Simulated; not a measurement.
# GdRh: which moments are parallel?

GdRh, cubic, space group Pm3̄m (No. 221). Collinear spins, PBEsol+U. Arrows show the moments; their direction in space is only a way to draw them. Other atoms are drawn small. Thin lines mark a cell that repeats in the calculation.

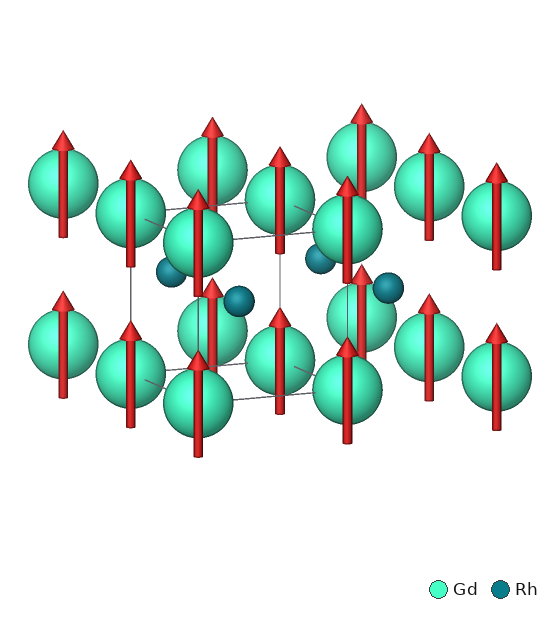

The Gd atoms carry 7.07 μB each, as the program attributes them to the atoms. Weaker moments, up to 0.14 μB on Rh, have no arrow. The cell that ran holds one such atom, so the moments of all Gd atoms are parallel by construction. Whether this order is the lowest in energy takes runs of other orders to tell.

Cost of the run (SCF, PBEsol+U, spin-polarised, GdRh, 2 atoms, k-mesh 12×12×12, cutoff 420 eV): 2.5 s of wall time on 4 threads of Arm Neoverse V2, shared host.
